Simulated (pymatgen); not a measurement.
# Simulated neutron powder pattern of YNiGe₃

YNiGe₃ (space group Cmmm, No. 65); a = 4.066 Å, b = 21.508 Å and c = 4.088 Å (computed by DFT). What is shown is a simulation from the crystal structure: neutrons of 1 Å, from 2° to 30°, kinematic theory, B factors of 1.1 to 1.5 Å². Lines under 2 % of the strongest are left out.

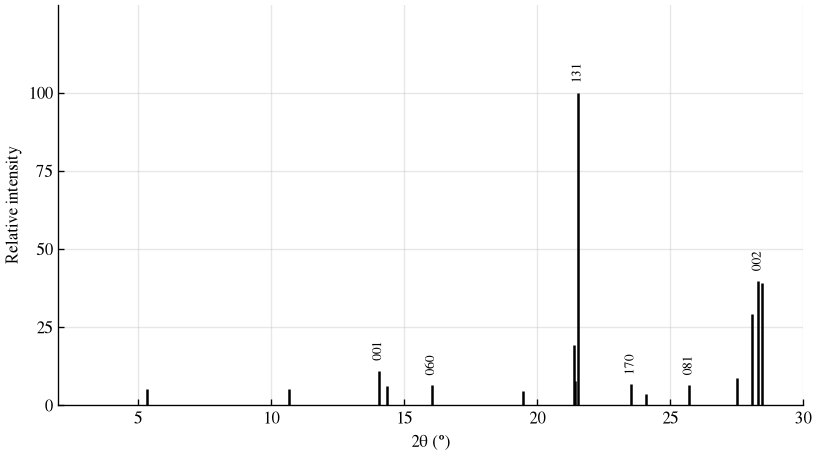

(131) dominates at 2θ = 21.55° (d = 2.675 Å). The next strongest, (002) at 28.32°, reaches 40 % of it. h + k is even for every line, because the cell is C-centred. The first line, (020) at 5.33°, comes from the widest-spaced planes that reflect noticeably, 10.754 Å apart.

The nine strongest lines:

| 2θ (°) | d (Å) | hkl | planes | relative intensity |
| --- | --- | --- | --- | --- |
| 14.05 | 4.088 | 001 | 2 | 11 |
| 21.38 | 2.695 | 061 | 4 | 19 |
| 21.44 | 2.688 | 080 | 2 | 8 |
| 21.55 | 2.675 | 131 | 8 | 100 |
| 23.54 | 2.451 | 170 | 4 | 7 |
| 27.52 | 2.102 | 171 | 8 | 9 |
| 28.09 | 2.060 | 190 | 4 | 29 |
| 28.32 | 2.044 | 002 | 2 | 40 |
| 28.47 | 2.033 | 200 | 2 | 39 |

The run (pymatgen, neutron powder pattern, YNiGe3) took 1.6 s on 1 thread of Arm Neoverse V1, shared host.
